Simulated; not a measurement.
# SiH (quartet): correlated methods under varied settings at distance Si1–H2 = 2.410 Å

What do other methods and options give for SiH (quartet) at this geometry, and how long do they take?

Computed with an electronic-structure code, Gaussian basis. Level: the settings change from run to run.

18 further runs of the same task are left out: 1 for a mislabelled method, 11 that didn't finish, 6 set aside as unsound or not needed.

## (1) The system

The geometry derives from a PBE0/def2-TZVP stationary point (not a proven minimum). One bond is set to the value named and the two fragments are kept rigid.

2 atoms, charge 0, spin multiplicity 4.

Atoms are counted from 1 here; the program's logs count them from 0.

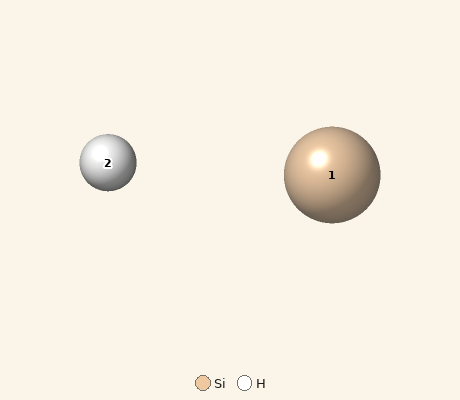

The geometry (silicon light orange, hydrogen white); atoms are numbered from 1 in the order of the file.

Coordinates:

```xyz
2
HSi
Si    0.0000    0.0000    0.0000
H     0.0000    0.0000    2.4100
```

## (2) MP2 on ROHF/cc-pVTZ

in.yaml

```yaml
crystal:
  periodic: [false, false, false]
  atoms:
    - {symbol: Si, position_ang: [0.000000, 0.000000, 0.000000]}
    - {symbol: H, position_ang: [0.000000, 0.000000, 2.410000]}
basis:
  gaussian: {orbitals: cc-pVTZ}
magnetization: {spin_polarized: false, initial_magnetization: 3}
correlation: {method: mp2, electrons: outside_noble_gas}
```

On the command line:

```
$ dft run in.yaml --threads 1 --pin off --events-out ev --progress --plain --max-ram 2393MiB
```

Log:

```text
Functional definition: HF
  name "HF"
  cite "Fock, Z. Phys. 61, 126 (1930) doi:10.1007/BF01340294"
  parent pbe
  exchange = exact_x
  correlation = 0
276 factors; integrals over basis functions are off by at most 1.1e-3 eV
mean field evaluation 1: about -7872.7743 eV, gradient 6.1e0 eV
mean field evaluation 2: about -7872.7772 eV, gradient 6.1e0 eV
mean field evaluation 4: about -7873.7188 eV, gradient 1.1e0 eV
mean field evaluation 8: about -7873.7366 eV, gradient 4.3e-4 eV
mean field evaluation 16: about -7872.9199 eV, gradient 6.1e-3 eV
mean field evaluation 32: about -7873.2971 eV, gradient 2.2e0 eV
mean field -7873.73660317 eV, -289.3544831563 hartree, gradient 9.3e-6 eV, S^2 3.750000; 7 other end points of the search recorded, 0 dependent functions left out
mean field evaluation 64: about -7873.3297 eV, gradient 3.5e0 eV
5 core orbitals not correlated: weight in the atoms' cores, before any rotation towards them, 1.000 or more for the frozen orbitals, at most 0.000 for the correlated occupied ones
reference -7873.73660317 eV, -289.3544831563 hartree; 4, 1 occupied and 39, 42 virtual orbitals, 276 factors
second order -1.67462988 eV of doubles, -0.06957970 eV of singles
Total energy: -7875.48081276 eV, -289.4185816763 hartree
```

It took 0.51 s on 1 thread of Arm Neoverse V1, shared host.

## (3) MP2 on ROHF/def2-SVP

in.yaml

```yaml
crystal:
  periodic: [false, false, false]
  atoms:
    - {symbol: Si, position_ang: [0.000000, 0.000000, 0.000000]}
    - {symbol: H, position_ang: [0.000000, 0.000000, 2.410000]}
basis:
  gaussian: {orbitals: def2-SVP, fitting: {mean_field: def2-universal-jkfit}}
magnetization: {spin_polarized: false, initial_magnetization: 3}
correlation: {method: mp2, electrons: valence}
```

Launched as before.

Log:

```text
Functional definition: HF
  name "HF"
  cite "Fock, Z. Phys. 61, 126 (1930) doi:10.1007/BF01340294"
  parent pbe
  exchange = exact_x
  correlation = 0
146 factors; integrals over basis functions are off by at most 5.6e-1 eV
mean field evaluation 1: about -7870.0673 eV, gradient 6.0e0 eV
mean field evaluation 2: about -7870.7754 eV, gradient 2.2e0 eV
mean field evaluation 4: about -7870.9154 eV, gradient 3.7e-1 eV
mean field evaluation 8: about -7869.8361 eV, gradient 4.5e0 eV
mean field evaluation 16: about -7870.9133 eV, gradient 2.7e-1 eV
mean field evaluation 32: about -7870.9177 eV, gradient 1.5e-6 eV
mean field -7870.91770212 eV, -289.2508904534 hartree, gradient 1.5e-6 eV, S^2 3.750000; 7 other end points of the search recorded, 0 dependent functions left out
5 core orbitals not correlated: weight in the atoms' cores, before any rotation towards them, 1.000 or more for the frozen orbitals, at most 0.000 for the correlated occupied ones
reference -7870.91770212 eV, -289.2508904534 hartree; 4, 1 occupied and 14, 17 virtual orbitals, 146 factors
second order -1.26186927 eV of doubles, -0.06478892 eV of singles
Total energy: -7872.24436031 eV, -289.2996442425 hartree
```

Wall time 0.21 s (1 thread of Arm Neoverse V1, shared host).

## (4) CCSDT/cc-pVTZ

in.yaml

```yaml
crystal:
  periodic: [false, false, false]
  atoms:
    - {symbol: Si, position_ang: [0.000000, 0.000000, 0.000000]}
    - {symbol: H, position_ang: [0.000000, 0.000000, 2.410000]}
basis:
  gaussian: {orbitals: cc-pVTZ, point_charges: [{charge: -0.50, position_ang: [3.568, -0.425, 0.086]}]}
magnetization: {spin_polarized: true, initial_magnetization: 3}
hamiltonian: {xc: {name: B3LYP}}
correlation: {method: ccsdt, electrons: valence}
scf: {lower_state_search: full}
output: {forces: true}
```

Launched as before.

Log, shortened:

```text
Functional definition: B3LYP
  name "B3LYP"
  cite "Stephens, Devlin, Chabalowski & Frisch, J. Phys. Chem. 98, 11623 (1994) doi:10.1021/j100096a001"
  cite "Becke, Phys. Rev. A 38, 3098 (1988) doi:10.1103/PhysRevA.38.3098"
  cite "Lee, Yang & Parr, Phys. Rev. B 37, 785 (1988) doi:10.1103/PhysRevB.37.785"
  cite "Vosko, Wilk & Nusair, Can. J. Phys. 58, 1200 (1980) doi:10.1139/p80-159"
[...]
504 factors; integrals over basis functions are off by at most 1.7e-7 eV
[...]
mean field -7888.75909140 eV, -289.9065494161 hartree, gradient 2.3e-6 eV, S^2 3.757172; 8 other end points of the search recorded, 0 dependent functions left out
5 core orbitals not correlated: weight in the atoms' cores, before any rotation towards them, 1.000 or more for the frozen orbitals, at most 0.000 for the correlated occupied ones
reference -7873.60752398 eV, -289.3497395833 hartree; 4, 1 occupied and 39, 42 virtual orbitals, 504 factors
second order -1.71993718 eV of doubles, -0.10731192 eV of singles
cycle   1  -2.14720463 eV  change   -3.2e-1 eV  update   5.8e-2
[...]
cycle  21  -2.40171035 eV  change    1.4e-7 eV  update   2.6e-7
[...]
Total energy: -7876.00923433 eV, -289.4380008108 hartree
Atom 0 at     0.000000     0.000000     0.000000 Å, force    -0.007548     0.000899     0.608197 eV/Å
Atom 1 at     0.000000     0.000000     2.410000 Å, force     0.008685    -0.001035    -0.614036 eV/Å
Dipole moment:     0.157500    -0.018761     0.052759 e Å
```

It took 33 s on 1 thread of Arm Neoverse V1, shared host; peak memory 0.36 GiB.

From the report: ⟨S²⟩ of the determinant 3.757 (pure quartet: 3.75); correlation -2.4017 eV; T1 0.015; largest double amplitude 0.10. The orbitals are Kohn-Sham ones, so correlation energy and T1 don't compare with those on Hartree-Fock orbitals.

## (5) CCSDT(Q) on ROHF/def2-SVP

in.yaml

```yaml
crystal:
  periodic: [false, false, false]
  atoms:
    - {symbol: Si, position_ang: [0.000000, 0.000000, 0.000000]}
    - {symbol: H, position_ang: [0.000000, 0.000000, 2.410000]}
basis:
  gaussian: {orbitals: def2-SVP}
magnetization: {spin_polarized: false, initial_magnetization: 3}
hamiltonian: {pseudopotentials: {relativity: none}}
correlation: {method: ccsdt_q, electrons: all}
output: {forces: true}
```

Launched as before.

Log, shortened:

```text
Functional definition: HF
  name "HF"
  cite "Fock, Z. Phys. 61, 126 (1930) doi:10.1007/BF01340294"
  parent pbe
[...]
322 factors; integrals over basis functions are off by at most 8.9e-8 eV
[...]
mean field -7870.91793590 eV, -289.2508990444 hartree, gradient 1.6e-6 eV, S^2 3.750000; 7 other end points of the search recorded, 0 dependent functions left out
[...]
determinant -7870.91793590 eV, -289.2508990444 hartree, with singles and doubles -7872.95670762 eV, -289.3258225232 hartree
determinant -7870.10943629 eV, -289.2211872318 hartree, with singles and doubles -7872.11946758 eV, -289.2950545192 hartree
reference -7870.91793590 eV, -289.2508990444 hartree; 9, 6 occupied and 14, 17 virtual orbitals, 322 factors
second order -1.46478220 eV of doubles, -0.06501434 eV of singles
cycle   1  -1.86696090 eV  change   -3.4e-1 eV  update   5.6e-2
[...]
cycle  16  -2.09187123 eV  change   -3.3e-7 eV  update   2.7e-7
perturbative correction -0.00124377 eV, -0.0000457076 hartree
[...]
Total energy: -7873.01105090 eV, -289.3278196020 hartree
Atom 0 at     0.000000     0.000000     0.000000 Å, force     0.000000    -0.000000     0.511537 eV/Å
Atom 1 at     0.000000     0.000000     2.410000 Å, force     0.000000     0.000000    -0.511537 eV/Å
Dipole moment:    -0.000000     0.000000     0.053119 e Å
```

It took 68 s on 1 thread of Arm Neoverse V1, shared host; peak memory 0.87 GiB.

From the report: correlation -2.0931 eV; T1 0.019; largest double amplitude 0.11.

## (6) The runs in one table

Where basis and cores are those of an earlier FCI/cc-pVTZ run (-7876.1084 eV), and the state is the same kind, the miss against it is given.

| level | correlated | functions | energy (eV) | from FCI (meV) | time |
| --- | --- | --- | --- | --- | --- |
| MP2 on ROHF/cc-pVTZ | outside noble gas | 48 | -7875.4808 | 627.6 | 0.51 s |
| MP2 on ROHF/def2-SVP | valence | 23 | -7872.2444 |  | 0.21 s |
| CCSDT/cc-pVTZ (beside a point charge, on B3LYP orbitals) | valence | 48 | -7876.0092 |  | 33 s |
| CCSDT(Q) on ROHF/def2-SVP | all | 23 | -7873.0111 |  | 68 s |

## (7) What came out

| quantity | value |
| --- | --- |
| runs | 4 |
| quickest | MP2 on ROHF/def2-SVP, 0.21 s |
| slowest | CCSDT(Q) on ROHF/def2-SVP, 68 s |

What this shows: Total energies in different bases, with other cores or another treatment of relativity can't be set against each other. CCSDT(Q) on ROHF/def2-SVP took 322 times as long as MP2 on ROHF/def2-SVP; the jobs differ in more than the method.
